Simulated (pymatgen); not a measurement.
# Rb₂CuCl₃: X-ray and neutron lines compared

Rb₂CuCl₃ in the orthorhombic space group Pnma, a = 12.552 Å, b = 4.201 Å and c = 12.988 Å (computed by DFT). The two patterns below are simulations from the same structure, for Cu Kα radiation (1.5418 Å) and neutrons of 1.225 Å (without magnetic scattering). The axis Q = 4π sin θ/λ doesn’t depend on the wavelength, so lines of the same planes stand at the same place.

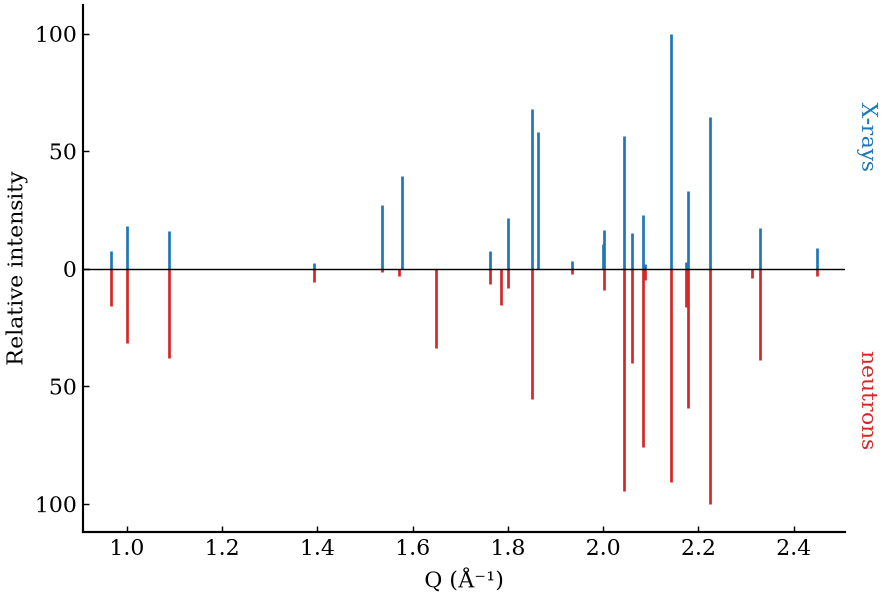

In the range that both cover, (113) (d = 2.932 Å) is the strongest line with X-rays and (402) (d = 2.825 Å) with neutrons. (013) goes from 23 % with X-rays to 76 % with neutrons. (103) goes from 27 % with X-rays to 1 % with neutrons. X-rays scatter from electrons, so Rb with 37 of them outweighs Cl with 17, and the atoms' scattering falls off towards high Q. Neutrons scatter from nuclei, without such a fall-off, and with scattering lengths that have nothing to do with the number of electrons: 7.1 fm for Rb, 7.7 fm for Cu and 9.6 fm for Cl. The X-ray pattern was computed with B factors of 0.6 to 0.7 Å², the neutron pattern with B factors of 1.0 to 1.4 Å². Both patterns are scaled to their strongest line in the range shown; lines under about 1 % are missing. The structure is taken as given: this run doesn't tell whether it is the form that the compound takes at room conditions.

Wall times of the underlying runs (pymatgen, Rb2CuCl3), all on 1 thread of Arm Neoverse V2, shared host:

| run | wall time |
| --- | --- |
| X-ray powder pattern | 1.2 s |
| neutron powder pattern | 1.2 s |
